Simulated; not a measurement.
# LiGeN: what a guessed cell relaxes into

Aim: relax a trial structure of LiGeN and see where it ends.

Computed with an electronic-structure code (DFT PBE, scalar-relativistic, plane waves, PAW, unless a step's input says otherwise).

## Step 1: The starting structure

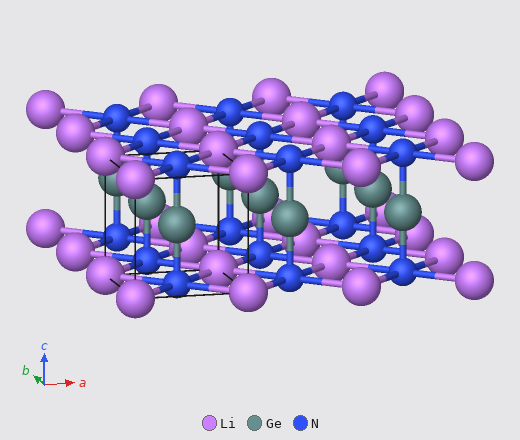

Start, viewed slightly off an axis; lithium purple, germanium teal, nitrogen blue. 3×3×1 cells are drawn. Atoms on the faces are drawn again on the opposite ones.

Structure file:

```cif
data_structure
_symmetry_space_group_name_H-M 'P 1'
_symmetry_Int_Tables_number 1
_cell_length_a 3.2982
_cell_length_b 3.3299
_cell_length_c 3.4325
_cell_angle_alpha 90.000
_cell_angle_beta 90.000
_cell_angle_gamma 90.000
_cell_volume 37.70
loop_
_atom_site_label
_atom_site_type_symbol
_atom_site_fract_x
_atom_site_fract_y
_atom_site_fract_z
_atom_site_occupancy
Li1 Li 0.00000 0.00000 0.00000 1
Ge1 Ge 0.50000 0.50000 0.50000 1
N1 N 0.50000 0.50000 0.00000 1
```

Recipe of the guess: species swapped into a database cell of TmCoC (Pmmm, No. 47), with Li on the Tm sites, Ge on the Co sites and N on the C sites. The dimensions are guesses.

## Step 2: A first look at the guess

Input file input.yaml:

```yaml
crystal:
  lattice:
    - [3.2981994, 0.0, 0.0]
    - [0.0, 3.32989763, 0.0]
    - [0.0, 0.0, 3.43251995]
  atoms:
    - { symbol: Li, position: [0.0, 0.0, 0.0] }
    - { symbol: Ge, position: [0.5, 0.5, 0.5] }
    - { symbol: "N", position: [0.5, 0.5, 0.0] }
basis:
  ecutwfc: 420
kpoints:
  mp_grid: { grid: [6, 6, 6] }
hamiltonian:
  xc: pbe
scf:
  occupations: { method: gaussian, width: 0.1 }
  lower_state_search: "off"
output:
  forces: true
  stress: true
  eigenvalues: true
```

Launch:

```
$ dft run input.yaml --threads 1 --pin off --max-ram 2560MiB --backend cpu --events-out ev --progress --plain --runs-dir out
```

Output, cut to the lines that bear on the results:

```text
[...]
SCF converged after 6 iterations
Free energy (F): -4882.690225 eV
[...]
E sigma→0 (E₀):  -4882.690224 eV
Entropy (-TS):   -0.000002 eV (-0.001 meV/atom)
Fermi energy:    8.239341 eV
[...]
--- Forces (eV/Å), atoms counted from 1 ---
  atom   1  Li     0.00000000     0.00000000     0.00000000
  atom   2  Ge     0.00000000     0.00000000     0.00000000
  atom   3  N      0.00000000     0.00000000     0.00000000
[...]
--- Stress (GPa, compression-positive) ---
       -2.962303       0.000000       0.000000
        0.000000      -3.694666       0.000000
        0.000000       0.000000      62.173170
  P = ⅓ Tr σ = 18.5054 GPa (185.054 kbar)
--- Band table (eV; the first three rows and the last of 64) ---
  k-point 0: bands = ["-37.9968", "-17.1344", "-16.7567", "-16.7236", "-16.6621", "-16.6607", "-8.5648", "0.9133", "3.8616", "4.4814", "4.5825", "13.5389", "14.0446", "14.4831", "14.6371"]
[...]
```

Run time: 2.2 s. Hardware: 1 thread of Arm Neoverse V1, shared host; peak memory 0.32 GiB.

The probe gives pressure 18.5 GPa, largest force 0.00 eV/Å, gap on this mesh none (metal). A cheap, loose relaxation comes first.

## Step 3: Rough relaxation on the coarse mesh

Edit input.yaml of step 2 so:

```diff
@@ -22 +22,6 @@
   eigenvalues: true
+relax:
+  adjacent_minimum: "off"
+  f_tol: 0.04
+  max_steps: 70
+  cell: { stress_tol: 0.4 }
```

Launch:

```
$ dft run input.yaml --threads 1 --pin off --max-ram 2560MiB --backend cpu --events-out ev --progress --plain --runs-dir out
```

Output:

```text
Warning: RAYON_NUM_THREADS=1 ignored (pool sized by the plan → 1); use --threads N
Engine: dft, aarch64-unknown-linux-gnu
Pseudopotentials: kind: paw
Pseudopotential: Li, paw, valence charge 3, recommended cutoff 420 eV (normal), Li.paw
Pseudopotential: Ge, paw, valence charge 14, recommended cutoff 420 eV (normal), Ge.paw
Pseudopotential: N, paw, valence charge 5, recommended cutoff 420 eV (normal), N.paw
Functional definition: PBE
  parameter kappa = 0.804
  parameter beta = 0.06672455060314922
  exchange = pbe_x(kappa = kappa, mu = beta*pi^2/3)
  correlation = pbe_c(beta = beta)
Crystal: 3 atoms, lattice volume = 37.698 Å³
Basis set: ecut = 420 eV, 739 PW (Γ), exchange–correlation on 48×48×48 points (8 copies of the dense FFT grid, shifted against one another)
Bands: 15, of which v1, the nominal top of the filled ones, is band 11 counted from 1 (10 counted from 0)
Symmetry: 8 space group operations
Space group: Pmmm (ITA 47), of the structure as read, at distance tolerance 3.4e-5 Å
k-points: 64 of 216
Non-local potential: Li, projectors of the file, l = 0: 3, l = 1: 2, l = 2: 1
Non-local potential: Ge, projectors of the file, l = 0: 2, l = 1: 2, l = 2: 3, l = 3: 1
Non-local potential: N, projectors of the file, l = 0: 2, l = 1: 2, l = 2: 1
PAW form: soft (Blöchl's): semilocal exchange-correlation on the pseudo side does not see the compensation charge
PAW one-centre angular grid: Li, 110 points (default); XC on 64 Gauss nodes
PAW one-centre angular grid: Ge, 590 points (default); XC on 64 Gauss nodes
PAW one-centre angular grid: N, 110 points (default); XC on 64 Gauss nodes
Initial density: superposition of atomic densities (neutral atoms: chi_scale 0, normalization atom), corrected by the library's trained network
Initial wavefunctions: pseudopotential atomic-orbital guess
Functional: x = pbe(κ = 0.804, μ = 0.2195149727645171), c = pbe(β = 0.06672455060314922)
SCF iter   1: F=—  HF=-4882.695679 eV  |F-HF|=—  |Δ(HF+E_count)|=         —  Δρ=1.15e-2  dr2=1.83e-2  ethr=1.77e-3  ⟨swp⟩=5.2  Hψ=5107  notcnv=0
preconditioner: auto → none  [insulator: Δε(μ)=0.535 eV  Ē_g=21.084 eV  σ=0.100 eV  W_gap=1.00  n_scr=6 (ndim 8)  ℏωp=27.0 eV  f_vac=0.000  D(μ)=0.00/eV (n_scr^D=0)  ε∞_Penn≈2.6]
SCF iter   2: F=—  HF=-4882.690959 eV  |F-HF|=—  |Δ(HF+E_count)|=   4.72e-3  Δρ=4.95e-3  dr2=3.19e-3  ethr=8.34e-5  ⟨swp⟩=1.0  Hψ=1472  notcnv=0
SCF iter   3: F=—  HF=-4882.690272 eV  |F-HF|=—  |Δ(HF+E_count)|=   6.88e-4  Δρ=4.10e-4  dr2=3.92e-5  ethr=1.45e-5  ⟨swp⟩=2.9  Hψ=1643  notcnv=0
SCF iter   4: F=—  HF=-4882.690223 eV  |F-HF|=—  |Δ(HF+E_count)|=   4.89e-5  Δρ=1.05e-4  dr2=3.34e-6  ethr=1.78e-7  ⟨swp⟩=2.0  Hψ=1597  notcnv=0
SCF iter   5: F=—  HF=-4882.690225 eV  |F-HF|=—  |Δ(HF+E_count)|=   2.24e-6  Δρ=2.55e-5  dr2=1.31e-7  ethr=1.52e-8  ⟨swp⟩=2.0  Hψ=1279  notcnv=0
SCF iter   6: F=-4882.690225 eV  HF=-4882.690225 eV  |F-HF|=5.05e-9  |Δ(HF+E_count)|=   2.28e-7  Δρ=4.12e-6  dr2=7.47e-9  ethr=4.55e-10  ⟨swp⟩=5.1  Hψ=3995  notcnv=0
SCF 1 converged in 6 iterations: F = -4882.690225 eV  dr2 = 7.47e-9
relax step   1: F+E_penalty+E_count = -4882.69022536 eV  Δ(F+E_penalty+E_count) = +0.000e0 eV  max|allowed force component| = 5.259e-31 eV/Å  Δτ_max = 0.0000 Å  P = +18.505 GPa  Ω = 37.698 Å³  (6 SCF iters, dr2 threshold 1.00e-7 eV, accepted)
Crystal: 3 atoms, lattice volume = 37.365 Å³
Basis set: ecut = 420 eV, 723 PW (Γ), exchange–correlation on 48×48×48 points (8 copies of the dense FFT grid, shifted against one another)
Initial density: handed on by an earlier stage of this run
Initial wavefunctions: those handed on with the density
iter 1 solved again at ethr=1.62e-4 eV; its pass at ethr=3.10e-3 eV (dr2=3.57e-2 eV) is discarded
SCF iter   1: F=—  HF=-4883.167245 eV  |F-HF|=—  |Δ(HF+E_count)|=         —  Δρ=1.13e-2  dr2=3.53e-2  ethr=1.62e-4  ⟨swp⟩=1.0  Hψ=5865  notcnv=0
preconditioner: auto → none  [insulator: Δε(μ)=0.171 eV  Ē_g=20.917 eV  σ=0.100 eV  W_gap=0.76  n_scr=6 (ndim 8)  ℏωp=27.2 eV  f_vac=0.000  D(μ)=0.27/eV (n_scr^D=0)  ε∞_Penn≈2.7]
SCF iter   2: F=—  HF=-4883.159088 eV  |F-HF|=—  |Δ(HF+E_count)|=   8.16e-3  Δρ=4.02e-3  dr2=4.19e-3  ethr=1.60e-4  ⟨swp⟩=2.0  Hψ=1237  notcnv=0
SCF iter   3: F=—  HF=-4883.158346 eV  |F-HF|=—  |Δ(HF+E_count)|=   7.42e-4  Δρ=3.96e-4  dr2=2.32e-5  ethr=1.90e-5  ⟨swp⟩=2.0  Hψ=1260  notcnv=0
SCF iter   4: F=—  HF=-4883.158314 eV  |F-HF|=—  |Δ(HF+E_count)|=   3.22e-5  Δρ=7.53e-5  dr2=8.61e-7  ethr=1.05e-7  ⟨swp⟩=2.7  Hψ=1622  notcnv=0
SCF iter   5: F=—  HF=-4883.158314 eV  |F-HF|=—  |Δ(HF+E_count)|=   4.68e-7  Δρ=1.69e-5  dr2=8.45e-8  ethr=3.91e-9  ⟨swp⟩=2.0  Hψ=1590  notcnv=0
SCF iter   6: F=-4883.158314 eV  HF=-4883.158314 eV  |F-HF|=9.09e-10  |Δ(HF+E_count)|=   1.39e-7  Δρ=3.65e-6  dr2=2.94e-9  ethr=3.84e-10  ⟨swp⟩=5.0  Hψ=4088  notcnv=0
SCF 2 converged in 6 iterations: F = -4883.158314 eV  dr2 = 2.94e-9
relax step   2: F+E_penalty+E_count = -4883.15831427 eV  Δ(F+E_penalty+E_count) = -4.681e-1 eV  max|allowed force component| = 3.123e-30 eV/Å  Δτ_max = 0.0000 Å  P = +9.734 GPa  Ω = 37.365 Å³  energy of the carried Pulay correction = +1.218e-3 eV  (6 SCF iters, dr2 threshold 3.00e-7 eV, accepted)
Crystal: 3 atoms, lattice volume = 37.257 Å³
Basis set: ecut = 420 eV, 733 PW (Γ), exchange–correlation on 48×48×48 points (8 copies of the dense FFT grid, shifted against one another)
iter 1 solved again at ethr=1.16e-4 eV; its pass at ethr=3.10e-3 eV (dr2=2.55e-2 eV) is discarded
SCF iter   1: F=—  HF=-4883.353991 eV  |F-HF|=—  |Δ(HF+E_count)|=         —  Δρ=1.01e-2  dr2=2.53e-2  ethr=1.16e-4  ⟨swp⟩=1.0  Hψ=5882  notcnv=0
preconditioner: auto → none  [insulator: Δε(μ)=0.133 eV  Ē_g=20.770 eV  σ=0.100 eV  W_gap=0.58  n_scr=6 (ndim 8)  ℏωp=27.2 eV  f_vac=0.000  D(μ)=0.79/eV (n_scr^D=2)  ε∞_Penn≈2.7]
SCF iter   2: F=—  HF=-4883.348262 eV  |F-HF|=—  |Δ(HF+E_count)|=   5.73e-3  Δρ=3.83e-3  dr2=3.31e-3  ethr=1.15e-4  ⟨swp⟩=2.0  Hψ=1134  notcnv=0
SCF iter   3: F=—  HF=-4883.347740 eV  |F-HF|=—  |Δ(HF+E_count)|=   5.22e-4  Δρ=3.60e-4  dr2=2.27e-5  ethr=1.51e-5  ⟨swp⟩=2.0  Hψ=1255  notcnv=0
SCF iter   4: F=—  HF=-4883.347674 eV  |F-HF|=—  |Δ(HF+E_count)|=   6.65e-5  Δρ=8.03e-5  dr2=1.32e-6  ethr=1.03e-7  ⟨swp⟩=2.0  Hψ=1591  notcnv=0
SCF iter   5: F=—  HF=-4883.347673 eV  |F-HF|=—  |Δ(HF+E_count)|=   8.04e-7  Δρ=1.81e-5  dr2=9.91e-8  ethr=5.99e-9  ⟨swp⟩=2.0  Hψ=1587  notcnv=0
SCF iter   6: F=-4883.347673 eV  HF=-4883.347673 eV  |F-HF|=2.17e-8  |Δ(HF+E_count)|=   4.54e-8  Δρ=5.87e-6  dr2=1.11e-8  ethr=4.50e-10  ⟨swp⟩=4.9  Hψ=3648  notcnv=0
SCF 3 converged in 6 iterations: F = -4883.347673 eV  dr2 = 1.11e-8
relax step   3: F+E_penalty+E_count = -4883.34767301 eV  Δ(F+E_penalty+E_count) = -1.894e-1 eV  max|allowed force component| = 1.860e-28 eV/Å  Δτ_max = 0.0000 Å  P = +4.859 GPa  Ω = 37.257 Å³  energy of the carried Pulay correction = +2.026e-3 eV  (6 SCF iters, dr2 threshold 3.00e-7 eV, accepted)
[... 12 lines left out ...]
relax step   4: F+E_penalty+E_count = -4883.37794387 eV  Δ(F+E_penalty+E_count) = -3.027e-2 eV  max|allowed force component| = 4.174e-30 eV/Å  Δτ_max = 0.0000 Å  P = +0.058 GPa  Ω = 38.635 Å³  energy of the carried Pulay correction = +6.561e-5 eV  (6 SCF iters, dr2 threshold 3.00e-7 eV, accepted)
[... 13 lines left out ...]
relax step   5: F+E_penalty+E_count = -4883.37816607 eV  Δ(F+E_penalty+E_count) = -2.222e-4 eV  max|allowed force component| = 5.226e-30 eV/Å  Δτ_max = 0.0000 Å  P = -0.001 GPa  Ω = 38.591 Å³  energy of the carried Pulay correction = +1.575e-4 eV  (6 SCF iters, dr2 threshold 3.00e-7 eV, accepted)
[... 12 lines left out ...]
relax step   6: F+E_penalty+E_count = -4883.38459405 eV  Δ(F+E_penalty+E_count) = -6.428e-3 eV  max|allowed force component| = 4.240e-30 eV/Å  Δτ_max = 0.0000 Å  P = +0.247 GPa  Ω = 38.591 Å³  stress off target by 8.16e-1 GPa  SCF on the basis re-selected at this cell (its energy is not comparable with the rows above)  (6 SCF iters)
[... 14 lines left out ...]
relax step   7: F+E_penalty+E_count = -4883.38480447 eV  Δ(F+E_penalty+E_count) = -2.104e-4 eV  max|allowed force component| = 3.773e-29 eV/Å  Δτ_max = 0.0000 Å  P = +0.085 GPa  Ω = 38.589 Å³  energy of the carried Pulay correction = +1.628e-5 eV  (6 SCF iters, dr2 threshold 3.00e-7 eV, accepted)
iter 1 solved again at ethr=1.47e-7 eV; its pass at ethr=3.10e-3 eV (dr2=3.24e-5 eV) is discarded
SCF iter   1: F=—  HF=-4883.384830 eV  |F-HF|=—  |Δ(HF+E_count)|=         —  Δρ=9.90e-6  dr2=4.53e-9  ethr=1.47e-7  ⟨swp⟩=2.9  Hψ=6839  notcnv=0
eigensolver tolerance schedule: the retry pair's looser diagonalisation over-reported the residual by 7141.50 of it (diagonalisation noise at 0.51 of the residual, at the tolerance the schedule requests for it); recorded, not acted on — ethr = c·dr2/N_el stays at c = 1.0e-1
SCF iter   2: F=—  HF=-4883.384807 eV  |F-HF|=—  |Δ(HF+E_count)|=   2.32e-5  Δρ=4.77e-6  dr2=1.17e-9  ethr=2.06e-11  ⟨swp⟩=2.2  Hψ=1702  notcnv=0
iter 3 did not close the SCF: its close was put off for the readings that it lacked (scf_convergence_deferred on its scf_iter line)
SCF iter   3: F=-4883.384807 eV  HF=-4883.384807 eV  |F-HF|=1.45e-9  |Δ(HF+E_count)|=   5.38e-9  Δρ=2.15e-6  dr2=1.80e-10  ethr=5.31e-12  ⟨swp⟩=2.0  Hψ=1271  notcnv=0
iter 4 did not close the SCF: its close was put off for the readings that it lacked (scf_convergence_deferred on its scf_iter line)
SCF iter   4: F=-4883.384807 eV  HF=-4883.384807 eV  |F-HF|=7.73e-11  |Δ(HF+E_count)|=   1.41e-9  Δρ=5.85e-7  dr2=1.57e-11  ethr=1.00e-12  ⟨swp⟩=2.0  Hψ=1591  notcnv=0
iter 5 did not close the SCF: its close was put off for the readings that it lacked (scf_convergence_deferred on its scf_iter line)
SCF iter   5: F=-4883.384807 eV  HF=-4883.384807 eV  |F-HF|=2.73e-12  |Δ(HF+E_count)|=  8.91e-11  Δρ=1.15e-7  dr2=1.91e-12  ethr=1.00e-12  ⟨swp⟩=1.0  Hψ=960  notcnv=0
iter 6 did not close the SCF: its close was put off for the readings that it lacked (scf_convergence_deferred on its scf_iter line)
SCF iter   6: F=-4883.384807 eV  HF=-4883.384807 eV  |F-HF|=1.82e-12  |Δ(HF+E_count)|=  4.55e-12  Δρ=3.65e-8  dr2=3.98e-13  ethr=1.00e-12  ⟨swp⟩=1.0  Hψ=960  notcnv=0
SCF iter   7: F=-4883.384807 eV  HF=-4883.384807 eV  |F-HF|=9.09e-13  |Δ(HF+E_count)|=  9.09e-13  Δρ=1.02e-8  dr2=3.25e-14  ethr=1.00e-12  ⟨swp⟩=1.0  Hψ=2176  notcnv=0
SCF 8 converged in 7 iterations: F = -4883.384807 eV  dr2 = 3.25e-14
relax step   8: F+E_penalty+E_count = -4883.38480684 eV  Δ(F+E_penalty+E_count) = -2.377e-6 eV  max|allowed force component| = 1.052e-30 eV/Å  Δτ_max = 0.0000 Å  P = +0.085 GPa  Ω = 38.589 Å³  stress off target by 1.58e-1 GPa  SCF on the basis re-selected at this cell (its energy is not comparable with the rows above)  (7 SCF iters)
basis re-selected at this cell: Δ(F+E_penalty+E_count) = -2.377e-6 eV, ΔP = +0.000 GPa vs the last step (what re-selecting the basis moved, of the pressure what is left beyond the Pulay correction that the steps carried, after the strain that the cell walked since its last selection, with what the two solves' SCF thresholds leave and, on support functions, any second-order correction that the steps lacked; it is no measure of the basis error at this ecutwfc). This SCF's stress stands 1.58e-1 GPa from its target on what of the cell is left free (relax.cell.stress_tol is 4.00e-1 GPa) and its largest allowed force component is 1.05e-30 eV/Å (relax.f_tol is 4.00e-2 eV/Å): within both
SCF converged after 7 iterations
Free energy (F): -4883.384807 eV
Harris-Foulkes:  -4883.384807 eV  (|F-HF|=9.09e-13)
Internal energy: -4883.380894 eV  (E = F + TS)
E sigma→0 (E₀):  -4883.382851 eV
Entropy (-TS):   -0.003912 eV (-1.304 meV/atom)
Fermi energy:    7.240761 eV
--- Per-component energies (eV) ---
  E_band       = -233.690903
  E_kinetic    = 260.957514
  E_local      = -2743.846098  (includes V_loc(G=0)·N_el)
  E_nonlocal   = 431.238691
  E_hartree    = 1157.294877
  E_xc         = -145.868856
  E_vxc        = -154.102312  (∫ρ·V_xc dr)
  E_paw        = -2166.923815  (= ΣΔE_a)
  E_vpaw       = -342.528919  (= ΣTr[D̂ρ^β])
  E_aug_tail   = 0.000463  (compensation charges beyond the density's cutoff)
  E_ewald      = -1676.233670
  E_smearing   = -0.003912  (= −TS)
  E_closure    = -0.000000  (closes the sum)
  Σ components = -4883.384807   (vs F -4883.384807, Δ=0.00e0)
--- Forces (eV/Å), atoms counted from 1 ---
  atom   1  Li    -0.00000000     0.00000000     0.00000000
  atom   2  Ge     0.00000000     0.00000000     0.00000000
  atom   3  N      0.00000000     0.00000000     0.00000000
  max |Σ_I F_I| component: 1.58e-30 eV/Å
--- Stress (GPa, compression-positive) ---
        0.053812       0.000000      -0.000000
        0.000000       0.043347      -0.000000
       -0.000000      -0.000000       0.158434
  P = ⅓ Tr σ = 0.0852 GPa (0.852 kbar)
--- Band table (eV; the first three rows and the last of 64) ---
  k-point 0: bands = ["-37.8196", "-17.2669", "-17.2288", "-17.1780", "-17.0984", "-17.0984", "-7.9389", "1.3389", "1.7522", "5.4833", "5.4846", "13.7283", "13.7304", "13.8200", "14.5672"]
  k-point 1: bands = ["-37.8194", "-17.2532", "-17.2287", "-17.1779", "-17.1003", "-17.1003", "-7.7909", "-0.9251", "4.3494", "5.6476", "5.6488", "13.1382", "13.1404", "14.0871", "14.2069"]
  k-point 2: bands = ["-37.8191", "-17.2284", "-17.2258", "-17.1778", "-17.1041", "-17.1041", "-7.4155", "-2.7612", "6.0286", "6.0298", "7.0227", "12.0467", "12.0490", "12.9970", "15.0303"]
  k-point 63: bands = ["-37.8096", "-17.2103", "-17.1881", "-17.1532", "-17.1223", "-17.1223", "-6.3629", "-0.8684", "4.0791", "4.0793", "6.1228", "6.1238", "10.3574", "11.9422", "15.7852"]
--- Relaxed structure (6 steps of the walk, 6 accepted, 2 SCFs on fresh bases) ---
  F+E_penalty+E_count = -4883.38480684 eV   max|allowed force component| = 1.052e-30 eV/Å   (the final SCF, on the basis selected at the relaxed cell)
  cell:  # Å, volume = 38.5892 Å³
    - [3.188907437266132, 0.0, 0.0]
    - [0.0, 3.189248754252696, 0.0]
    - [0.0, 0.0, 3.7943355223186668]
  atoms:
    - { symbol: Li, position: [3.8928916676722367e-35, 0.0, 0.0] }
    - { symbol: Ge, position: [0.49999999999999994, 0.5, 0.5] }
    - { symbol: N, position: [0.49999999999999994, 0.5, 0.0] }
```

Run time: 21 s. Hardware: 1 thread of Arm Neoverse V1, shared host; peak memory 0.34 GiB.

The steps of the relaxation:

| step | energy from step 1 (eV/cell) | largest force component (eV/Å) | pressure (GPa) | volume (Å³) |
| --- | --- | --- | --- | --- |
| 1 | 0.0000 | 0.0000 | 18.51 | 37.70 |
| 2 | -0.4681 | 0.0000 | 9.73 | 37.36 |
| 3 | -0.6574 | 0.0000 | 4.86 | 37.26 |
| 4 | -0.6877 | 0.0000 | 0.06 | 38.64 |
| 5 | -0.6879 | 0.0000 | 0.00 | 38.59 |
| 6 | -0.6944 | 0.0000 | 0.25 | 38.59 |
| 7 | -0.6946 | 0.0000 | 0.08 | 38.59 |
| 8 | -0.6946 | 0.0000 | 0.09 | 38.59 |

Step 1 is the start. Steps 6, 8 each repeat the geometry before them on a plane-wave basis chosen anew, so the energy can jump there without any move.

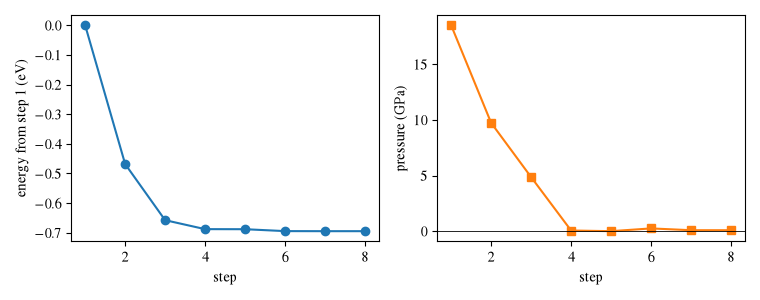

Energy and pressure along the relaxation.

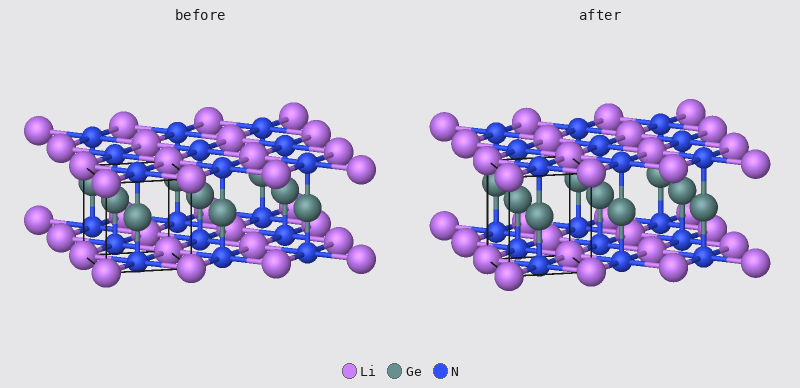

Before and after, at one scale.

|  | before | after | change |
| --- | --- | --- | --- |
| a (Å) | 3.298 | 3.189 | -3.3 % |
| b (Å) | 3.330 | 3.189 | -4.2 % |
| c (Å) | 3.433 | 3.794 | +10.5 % |
| volume (Å³/atom) | 12.57 | 12.86 | +2.4 % |
| shortest distance (Å) | 1.716 | 1.897 | +10.5 % |
| space group (0.01 Å) | Pmmm | P4/mmm | changed |

(Continued in part 2 of 2.)
